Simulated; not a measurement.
# How the atoms of C vibrate

C in the orthorhombic space group Fmmm. The arrows show how the atoms move in three of the vibrations at the zone centre; half a period later all arrows turn round. Modes computed with PBEsol by linear response, at the computed lattice constants.

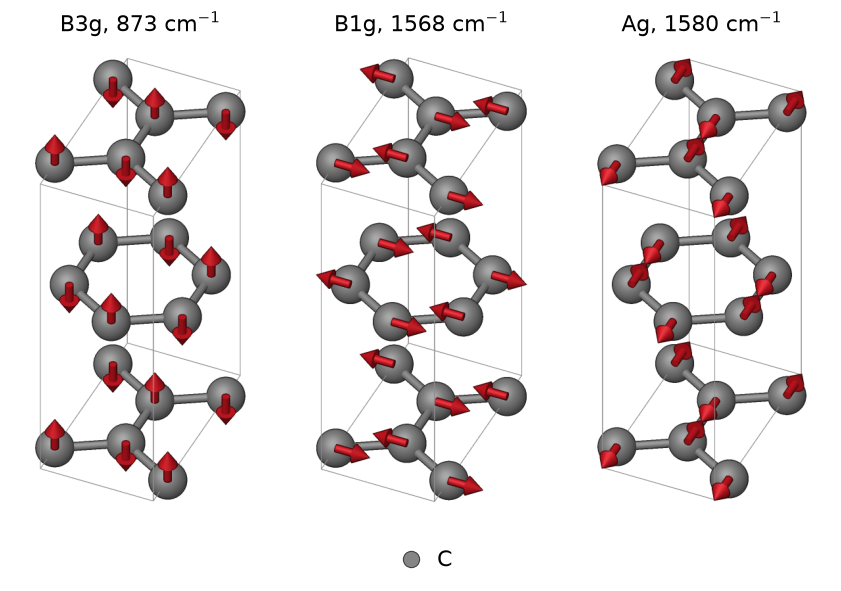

The B3g mode at 873 cm⁻¹. The B1g mode at 1568 cm⁻¹. The Ag mode at 1580 cm⁻¹.

The run says nothing on whether this crystal structure is the stable one.

The underlying crystal structure is not the ambient form of C, or its cell was measured under non-ambient conditions.

Run time: 23 s on 4 threads of Intel Xeon Platinum 8488C (Sapphire Rapids), shared host (DFPT phonons, PBEsol, C, 2 atoms, k-mesh 24×24×24, cutoff 420 eV).
